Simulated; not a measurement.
**Run report: WHS2, geometry relaxation (part 1 of 3)**

- system: WHS2 (slab, 4 atoms in the cell)
- method: DFT PBE+D3(BJ), scalar-relativistic, plane waves, PAW, PAW set soft_1, spin-polarised

The structure derives from an entry of the Crystallography Open Database. The input holds or restrains some coordinates. Forces given for the steps count only the free coordinates. Figures and captions count atoms from 1; the log counts them from 0 in places.

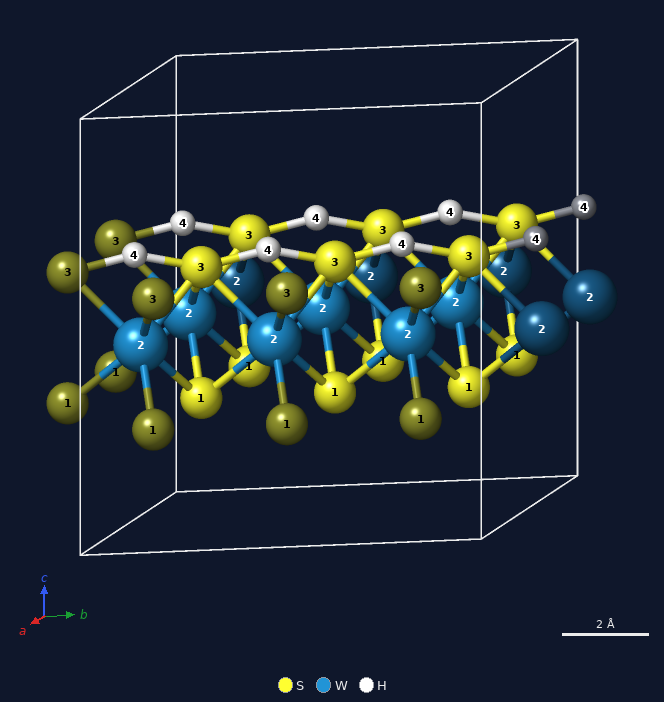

Figure 1. The input geometry (ball-and-stick view of the 2 × 3 repeat of the cell, with the vacuum cut short, seen slightly off an axis; neighbours outside the cell are drawn fainter; atoms are numbered from 1 in the order of the input). An atom can appear more than once, as a periodic image.

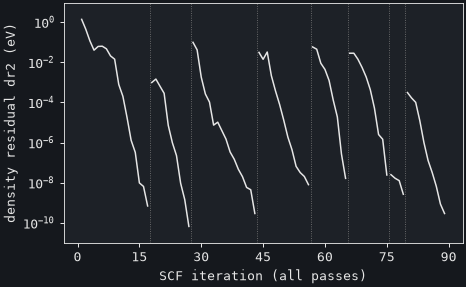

Figure 2. Convergence of the self-consistent field: density residual dr2 against the SCF iteration. The dotted lines part the SCF passes of the relaxation: geometry steps, rejected trials and re-solves on a re-selected basis. The 8 passes take 4 to 17 iterations each, 89 in all.

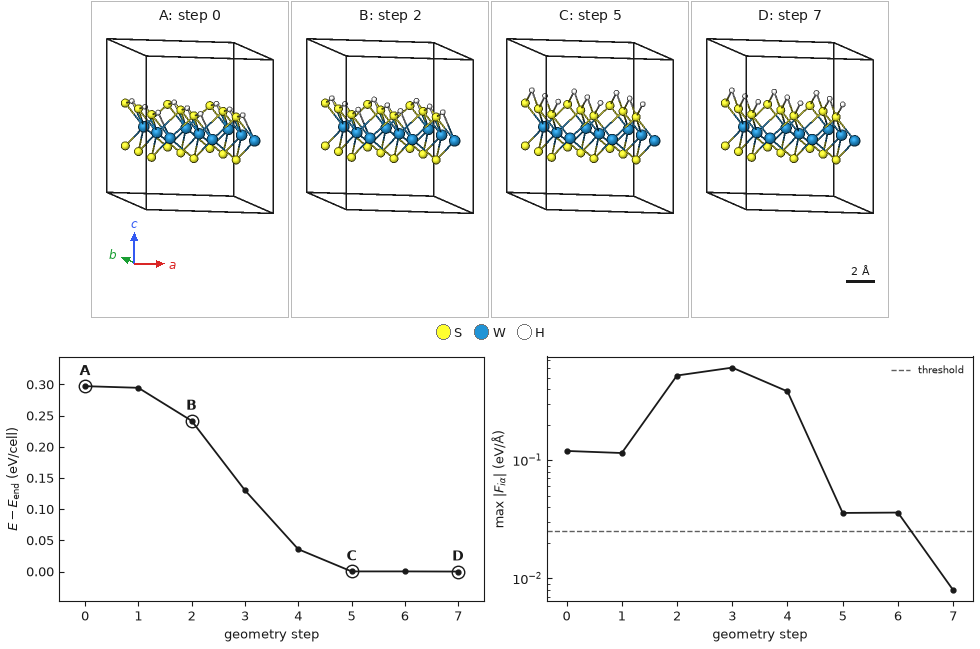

Figure 3. Frames of the restrained relaxation (ball-and-stick view of the 3 × 3 repeat of the cell, with the vacuum cut short, seen slightly off an axis) above the curves, on which the letters mark them (the first geometry is step 0 here and step 1 in the log).

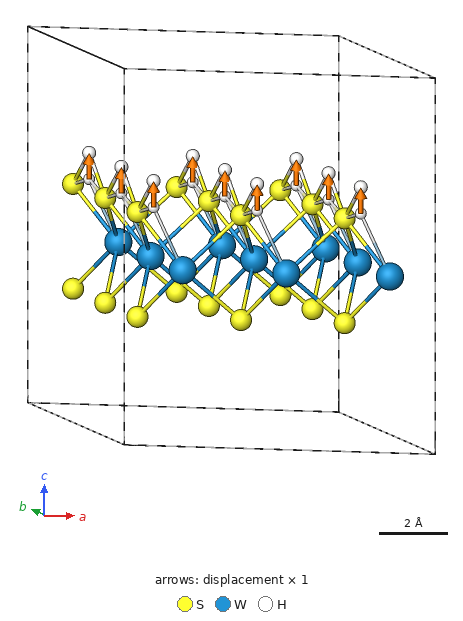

Figure 4. Start (faint) and end (solid) with the displacements as orange arrows, at true length (ball-and-stick view of the 3 × 3 repeat of the cell, with the vacuum cut short, seen slightly off an axis). The energy falls by 0.297 eV per cell of the calculation in 7 geometry steps. The largest force component goes from 0.12 to 0.008 eV/Å. The atom that moves furthest is H4 (0.79 Å). S and W stay in place. The lattice vectors keep their values. Among the contacts that change: W2–H4 2.137 → 2.872 Å, S3–H4 1.619 → 1.952 Å. Bonds break: W2–H4 (2.14 → 2.87 Å). Among the angles that change: S3–H4–S3 154.6° → 108.0°, H4–S3–H4 154.6° → 108.0°, W2–S3–H4 60.3° → 81.6°. (Atoms are counted from 1 in the order of the input.)

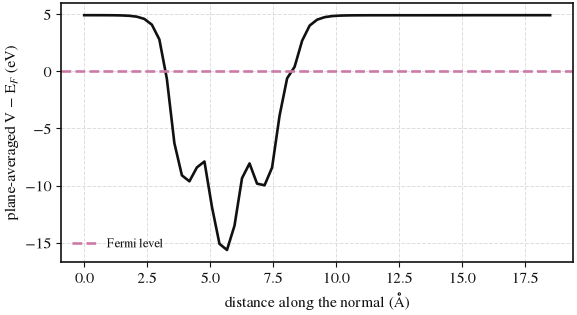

Figure 5. Plane average of the electrostatic potential energy of an electron across the cell, from the Fermi level. The vacuum level lies 4.90 eV above the Fermi level.

These pictures come from the run below.

The input:
```yaml
crystal:
  lattice:
    - [3.1595457497, 0.0, 0.0]
    - [-1.5797728749, 2.7362468836, 0.0]
    - [0.0, 0.0, 18.652128786]
  atoms:
    - { symbol: S, position: [0.3333333333, 0.6666666667, 0.2144527333] }
    - { symbol: W, position: [0.6666666667, 0.3333333333, 0.2989505582] }
    - { symbol: S, position: [0.3333333333, 0.6666666667, 0.3834483918] }
    - { symbol: H, position: [0.3333333333, 1.1666666667, 0.4025601933], spin: 1.0 }
basis:
  ecutwfc: 420
kpoints:
  mp_grid: { grid: [9, 9, 1] }
hamiltonian:
  xc: pbe
  pseudopotentials: { kind: paw, paw: { folder: soft_1 } }
  dispersion: d3bj
scf:
  occupations: { method: gaussian, width: 0.05 }
output:
  forces: true
  eigenvalues: true
  populations: true
magnetization:
  spin_polarized: true
relax:
  adjacent_minimum: "off"
  f_tol: 0.025
  max_steps: 16
  constraints: [{ sites: [0, 1, 2] }, { sites: [3], fix: xy }]
efield:
  axis: 3
  dipole_correction: true
  ramp_width: 0.04
```

Command:
```bash
dft run input.yaml --threads 1 --pin off --max-ram 3072MiB --backend cpu --events-out ev --progress --plain --runs-dir out
```

Output:
```
Engine: dft, aarch64-unknown-linux-gnu
Pseudopotentials: kind: paw
Pseudopotential: S, paw, valence charge 6, recommended cutoff 420 eV (normal), [file]
Pseudopotential: W, paw, valence charge 14, recommended cutoff 420 eV (normal), [file]
Pseudopotential: H, paw, valence charge 1, recommended cutoff 420 eV (normal), [file]
Functional definition: PBE
  parameter kappa = 0.804
  parameter beta = 0.06672455060314922
  exchange = pbe_x(kappa = kappa, mu = beta*pi^2/3)
  correlation = pbe_c(beta = beta)
Crystal: 4 atoms, lattice volume = 161.253 Å³
Basis set: ecut = 420 eV, 3135 PW (Γ), exchange–correlation on 48×48×250 points (8 copies of the dense FFT grid, shifted against one another)
Bands: 18, of which v1, the nominal top of the filled ones, is band 14 counted from 1 (13 counted from 0)
Symmetry: 2 space group operations
k-points: 25 of 81 (time reversal used)
Non-local potential: S, projectors of the file, l = 0: 2, l = 1: 2, l = 2: 1
Non-local potential: W, projectors of the file, l = 0: 3, l = 1: 2, l = 2: 2, l = 3: 1
Non-local potential: H, projectors of the file, l = 0: 2, l = 1: 1
PAW form: soft (Blöchl's): semilocal exchange-correlation on the pseudo side does not see the compensation charge
PAW one-centre angular grid: S, 110 points (default); XC on 64 Gauss nodes
PAW one-centre angular grid: W, 590 points (default); XC on 64 Gauss nodes
PAW one-centre angular grid: H, 110 points (default); XC on 64 Gauss nodes
Initial density: superposition of atomic densities (neutral atoms: chi_scale 0, normalization atom)
Starting moments: Σ|m| = 1 μB on 1 of 4 sites
Initial wavefunctions: pseudopotential atomic-orbital guess
Functional: x = pbe(κ = 0.804, μ = 0.2195149727645171), c = pbe(β = 0.06672455060314922)
SCF iter   1: F=—  HF=-12206.726964 eV  |F-HF|=—  |Δ(HF+E_count)|=         —  Δρ=1.75e-2 (↑1.44e-2 ↓1.75e-2)  dr2=1.38e0  dr2_m=1.48e-1  M=0.475 μB ∫|m|=0.515 μB  β_m=0.30  ethr=3.10e-3  p=-0.000 e·Å  D=-4.50e-7 V/Å  ΔV_dip=0.00 eV  dr2_dipole=5.45e-2  V_vac-E_F(+/−)=5.12/5.12 eV  ⟨swp⟩=11.2  Hψ=7468  notcnv=0
efield: sawtooth ramp at fractional position 0.7885 (placed from the atoms, in the widest stretch of the axis that holds none; the zero of the levels goes with the place), width 0.0400; the density the first Hamiltonian is built on has a dipole p = -0.000 e·Å; the dipole correction subtracts the counter field D = -4.50e-7 V/Å, which shifts the + side's vacuum level by +0.00 eV against the − side's; the planar-averaged density in the ramp window peaks in size at 1.5e-6 e/Å³
preconditioner: auto → LDOS  [metal: Δε(μ)=0.036 eV  Ē_g=9.500 eV  σ=0.050 eV  W_gap=0.39  n_scr=12 (ndim 8)  ℏωp=12.7 eV  f_vac=0.625  D(μ)=1.22/eV (n_scr^D=6)]
spin=Collinear: LDOS preconditioning applied to the charge; magnetization (m = ρ↑ − ρ↓) channel mixes plain (no charge-response kernel on spin).
SCF iter   2: F=—  HF=-12206.672368 eV  |F-HF|=—  |Δ(HF+E_count)|=   5.46e-2  Δρ=1.43e-2 (↑9.97e-3 ↓1.43e-2)  dr2=4.44e-1  dr2_m=1.18e-1  M=0.341 μB ∫|m|=0.379 μB  β_m=0.30  ethr=3.10e-3  p=0.010 e·Å  D=1.07e-2 V/Å  ΔV_dip=-0.20 eV  dr2_dipole=1.27e-2  V_vac-E_F(+/−)=4.53/4.73 eV  ⟨swp⟩=2.7  Hψ=1868  notcnv=0  defer=17  κ⁻¹=1.0e0(r=1)
SCF iter   3: F=—  HF=-12206.720990 eV  |F-HF|=—  |Δ(HF+E_count)|=   4.86e-2  Δρ=1.08e-2 (↑6.28e-3 ↓1.08e-2)  dr2=1.17e-1  dr2_m=8.36e-2  M=0.260 μB ∫|m|=0.302 μB  β_m=0.30  ethr=1.64e-3  p=0.023 e·Å  D=2.53e-2 V/Å  ΔV_dip=-0.47 eV  dr2_dipole=1.18e-5  V_vac-E_F(+/−)=3.88/4.36 eV  ⟨swp⟩=2.7  Hψ=1575  notcnv=0  defer=17  κ⁻¹=1.6e-2(r=2)
SCF iter   4: F=—  HF=-12206.790292 eV  |F-HF|=—  |Δ(HF+E_count)|=   6.93e-2  Δρ=7.93e-3 (↑4.68e-3 ↓7.93e-3)  dr2=4.02e-2  dr2_m=5.59e-2  M=0.204 μB ∫|m|=0.242 μB  β_m=0.30  ethr=4.34e-4  p=0.036 e·Å  D=4.02e-2 V/Å  ΔV_dip=-0.75 eV  dr2_dipole=3.20e-3  V_vac-E_F(+/−)=3.61/4.36 eV  ⟨swp⟩=2.8  Hψ=1617  notcnv=0  defer=18  κ⁻¹=2.4e-3(r=3)
SCF iter   5: F=—  HF=-12206.841515 eV  |F-HF|=—  |Δ(HF+E_count)|=   5.12e-2  Δρ=7.31e-3 (↑3.63e-3 ↓7.31e-3)  dr2=6.17e-2  dr2_m=3.96e-2  M=0.111 μB ∫|m|=0.159 μB  β_m=0.30  ethr=1.49e-4  p=0.036 e·Å  D=4.00e-2 V/Å  ΔV_dip=-0.75 eV  dr2_dipole=5.12e-3  V_vac-E_F(+/−)=3.63/4.37 eV  ⟨swp⟩=2.0  Hψ=1303  notcnv=0  defer=15  κ⁻¹=8.8e-4(r=4)
SCF iter   6: F=—  HF=-12206.874837 eV  |F-HF|=—  |Δ(HF+E_count)|=   3.33e-2  Δρ=6.30e-3 (↑2.80e-3 ↓6.30e-3)  dr2=6.34e-2  dr2_m=2.61e-2  M=0.069 μB ∫|m|=0.117 μB  β_m=0.30  ethr=1.49e-4  p=0.036 e·Å  D=4.08e-2 V/Å  ΔV_dip=-0.76 eV  dr2_dipole=4.97e-3  V_vac-E_F(+/−)=3.58/4.34 eV  ⟨swp⟩=2.0  Hψ=1287  notcnv=0  defer=15  κ⁻¹=7.6e-4(r=5)
SCF iter   7: F=—  HF=-12206.892761 eV  |F-HF|=—  |Δ(HF+E_count)|=   1.79e-2  Δρ=5.07e-3 (↑2.14e-3 ↓5.07e-3)  dr2=4.71e-2  dr2_m=1.60e-2  M=0.062 μB ∫|m|=0.100 μB  β_m=0.30  ethr=1.49e-4  p=0.038 e·Å  D=4.26e-2 V/Å  ΔV_dip=-0.79 eV  dr2_dipole=3.82e-3  V_vac-E_F(+/−)=3.56/4.36 eV  ⟨swp⟩=1.8  Hψ=1080  notcnv=0  defer=14  κ⁻¹=5.0e-5(r=6)
SCF iter   8: F=—  HF=-12206.899808 eV  |F-HF|=—  |Δ(HF+E_count)|=   7.05e-3  Δρ=3.74e-3 (↑1.78e-3 ↓3.74e-3)  dr2=2.08e-2  dr2_m=9.70e-3  M=0.061 μB ∫|m|=0.089 μB  β_m=0.44  ethr=1.49e-4  p=0.038 e·Å  D=4.31e-2 V/Å  ΔV_dip=-0.80 eV  dr2_dipole=1.84e-3  V_vac-E_F(+/−)=3.58/4.38 eV  ⟨swp⟩=1.6  Hψ=1146  notcnv=0  defer=14
Mixer restart at iter 8: flushing history
spin-set hold released at iteration 8 (site moments contracting): the magnetisation degrees of freedom join the quasi-Newton model from the next iteration; the mixer history was flushed
SCF iter   9: F=—  HF=-12206.907625 eV  |F-HF|=—  |Δ(HF+E_count)|=   7.82e-3  Δρ=2.80e-3 (↑1.08e-3 ↓2.80e-3)  dr2=1.43e-2  dr2_m=4.68e-3  M=0.057 μB ∫|m|=0.076 μB  β_m=0.65  ethr=7.72e-5  p=0.038 e·Å  D=4.27e-2 V/Å  ΔV_dip=-0.80 eV  dr2_dipole=1.41e-3  V_vac-E_F(+/−)=3.60/4.39 eV  ⟨swp⟩=1.9  Hψ=1016  notcnv=0  defer=14
density mixer auto → msr1: a metal under ldos (density of states about μ 0.89 of a free-electron gas's, 12 screened modes)
SCF iter  10: F=—  HF=-12206.913986 eV  |F-HF|=—  |Δ(HF+E_count)|=   6.36e-3  Δρ=4.69e-4 (↑4.69e-4 ↓3.16e-4)  dr2=7.82e-4  dr2_m=9.03e-5  M=0.012 μB ∫|m|=0.017 μB  β_m=0.73  ethr=5.28e-5  p=0.037 e·Å  D=4.11e-2 V/Å  ΔV_dip=-0.77 eV  dr2_dipole=2.44e-5  V_vac-E_F(+/−)=3.62/4.38 eV  ⟨swp⟩=2.3  Hψ=1625  notcnv=0  defer=14
SCF iter  11: F=—  HF=-12206.914083 eV  |F-HF|=—  |Δ(HF+E_count)|=   9.69e-5  Δρ=2.40e-4 (↑2.40e-4 ↓1.39e-4)  dr2=2.02e-4  dr2_m=2.73e-5  M=0.004 μB ∫|m|=0.008 μB  β_m=0.87  ethr=2.90e-6  p=0.037 e·Å  D=4.13e-2 V/Å  ΔV_dip=-0.77 eV  dr2_dipole=3.55e-5  V_vac-E_F(+/−)=3.62/4.39 eV  ⟨swp⟩=2.2  Hψ=1429  notcnv=0  defer=13
SCF iter  12: F=—  HF=-12206.914127 eV  |F-HF|=—  |Δ(HF+E_count)|=   4.41e-5  Δρ=6.75e-5 (↑6.75e-5 ↓3.14e-5)  dr2=1.81e-5  dr2_m=2.00e-6  M=-0.001 μB ∫|m|=0.002 μB  β_m=0.85  ethr=7.49e-7  p=0.036 e·Å  D=4.07e-2 V/Å  ΔV_dip=-0.76 eV  dr2_dipole=5.26e-7  V_vac-E_F(+/−)=3.62/4.38 eV  ⟨swp⟩=2.2  Hψ=1354  notcnv=0  defer=13
SCF iter  13: F=—  HF=-12206.914129 eV  |F-HF|=—  |Δ(HF+E_count)|=   2.46e-6  Δρ=2.10e-5 (↑2.10e-5 ↓1.49e-5)  dr2=1.30e-6  dr2_m=3.49e-7  M=-0.001 μB ∫|m|=0.001 μB  β_m=0.92  ethr=5.79e-8  p=0.036 e·Å  D=4.09e-2 V/Å  ΔV_dip=-0.76 eV  dr2_dipole=3.20e-7  V_vac-E_F(+/−)=3.62/4.38 eV  ⟨swp⟩=11.3  Hψ=4935  notcnv=0
SCF iter  14: F=—  HF=-12206.914130 eV  |F-HF|=—  |Δ(HF+E_count)|=   8.15e-7  Δρ=9.41e-6 (↑9.41e-6 ↓8.17e-6)  dr2=3.27e-7  dr2_m=7.56e-8  M=-0.001 μB ∫|m|=0.001 μB  β_m=0.85  ethr=4.83e-9  p=0.036 e·Å  D=4.08e-2 V/Å  ΔV_dip=-0.76 eV  dr2_dipole=1.05e-8  V_vac-E_F(+/−)=3.62/4.38 eV  ⟨swp⟩=5.8  Hψ=3498  notcnv=0
SCF iter  15: F=—  HF=-12206.914130 eV  |F-HF|=—  |Δ(HF+E_count)|=   7.27e-8  Δρ=4.59e-6 (↑4.13e-6 ↓4.59e-6)  dr2=9.77e-9  dr2_m=2.68e-8  M=-0.000 μB ∫|m|=0.001 μB  β_m=0.90  ethr=1.21e-9  p=0.036 e·Å  D=4.08e-2 V/Å  ΔV_dip=-0.76 eV  dr2_dipole=2.00e-9  V_vac-E_F(+/−)=3.62/4.38 eV  ⟨swp⟩=4.6  Hψ=2618  notcnv=0
SCF iter  16: F=—  HF=-12206.914130 eV  |F-HF|=—  |Δ(HF+E_count)|=   6.38e-8  Δρ=2.06e-6 (↑2.02e-6 ↓2.06e-6)  dr2=6.53e-9  dr2_m=5.62e-9  M=-0.000 μB ∫|m|=0.000 μB  β_m=0.93  ethr=3.62e-11  p=0.036 e·Å  D=4.08e-2 V/Å  ΔV_dip=-0.76 eV  dr2_dipole=8.66e-10  V_vac-E_F(+/−)=3.62/4.38 eV  ⟨swp⟩=2.9  Hψ=2021  notcnv=0
SCF iter  17: F=-12206.914130 eV  HF=-12206.914130 eV  |F-HF|=9.20e-10  |Δ(HF+E_count)|=   1.38e-8  Δρ=6.11e-7 (↑6.11e-7 ↓5.82e-7)  dr2=6.95e-10  dr2_m=3.98e-10  M=-0.000 μB ∫|m|=0.000 μB  ethr=2.42e-11  p=0.036 e·Å  D=4.08e-2 V/Å  ΔV_dip=-0.76 eV  dr2_dipole=4.62e-12  V_vac-E_F(+/−)=3.62/4.38 eV  ⟨swp⟩=2.4  Hψ=2007  notcnv=0
WARN: the starting moments were not kept: the SCF closed with an absolute magnetisation of 6.0e-5 μB, where they sum to 1 μB in size (1 site). That is at most 0.1 of that sum. Measured as dr2_m measures the in/out step, that magnetisation stands 4.8e-10 eV from none, at or under the dr2_threshold of 1.6e-5 eV: it is no larger than a step whose dr2_m would equal this threshold. The system may hold no moment; this SCF shows only that its start led to no more than that. To try another start: raise the starting moments (crystal.atoms[].spin, magnetization.per_species, magnetization.initial_magnetization, or on a non-collinear deck that types none of these the spinor_matrix: blocks that start its atoms; where the total moment is fixed, keep their sum and leave initial_magnetization as it is; typed ones take the place of any that the run laid by itself, positive ones on a crystal's lanthanoids without a Hubbard term where scf.initial_density.shell_occupations: [] is typed) or, if the notice of its spin-set hold's release reads "site moments contracting" or "site moments show no strong build", lengthen the hold (scf.mixing.spin_hold: { on: { confirm: 4 } }). Each may lead to a state that holds a moment. A second SCF, from the converged charge density, with the starting moments and any scf.initial_density.shell_occupations laid on it anew, would have followed, and was not run: the deck does not ask for one (magnetization.retry_lost_moments is false, the default). To let it run, set magnetization.retry_lost_moments: true and run the deck again, where that key's refused combinations let it; where memory then withholds it, that run's warning says so.
SCF 1 converged in 17 iterations: F = -12206.914130 eV  dr2 = 6.95e-10
  greatest PAW one-centre occupation: 0.999 electrons in one spin orbital (limit 2), on the W atom at site 1 (counted from 0), in its partial waves of l = 0
relax step   1: F+E_penalty+E_count = -12206.91413016 eV  Δ(F+E_penalty+E_count) = +0.000e0 eV  max|allowed force component| = 1.196e-1 eV/Å  Δτ_max = 0.0000 Å  (17 SCF iters, dr2 threshold 1.56e-5 eV, accepted)
Initial density: handed on by an earlier stage of this run
Starting moments: Σ|m| = 1 μB on 1 of 4 sites; this step starts from the density that it was given
Initial wavefunctions: those handed on with the density
iter 1 solved again at ethr=3.54e-6 eV; its pass at ethr=3.10e-3 eV (dr2=9.54e-4 eV) is discarded
```

A run of the PBE+D3(BJ) relaxation behind this (4 atoms in its input) took 3.1 min of wall time on one thread of Intel Xeon Platinum 8259CL (Skylake/Cascade Lake), with a peak memory of 0.52 GiB. The host was shared, and the program was a development build.
